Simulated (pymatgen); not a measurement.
# CsH₃O₂: powder lines of still and of vibrating atoms

CsH₃O₂ (space group I4₁/amd, No. 141), a = 4.381 Å and c = 15.465 Å. The lines were computed for Cu Kα radiation (1.5418 Å) by kinematic theory, once with the atoms at rest and then with B factors that average 0.48 Å², 0.96 Å² and 1.92 Å². Each pattern is scaled to its strongest line; the right panel compares each line with its height for atoms at rest, relative to the line at the lowest angle.

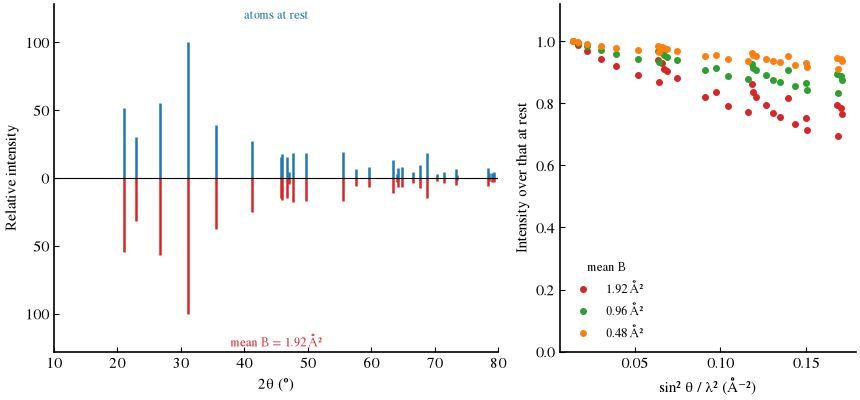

Thermal motion leaves every line where it is and weakens it by exp(−2B sin² θ/λ²), the more the higher the angle. (228) at 79.25°, the line at the highest angle that all runs share, keeps 77 % of its intensity when B averages 1.92 Å², measured against (101) at 21.08°. The formula with that mean B gives 55 %. The difference comes from the atoms' unlike B factors, which weigh differently in each line.

Run times and hardware (pymatgen, X-ray powder pattern, CsH3O2): 4 runs, 1.7 to 1.8 s each, on 1 thread of Arm Neoverse V1, shared host.
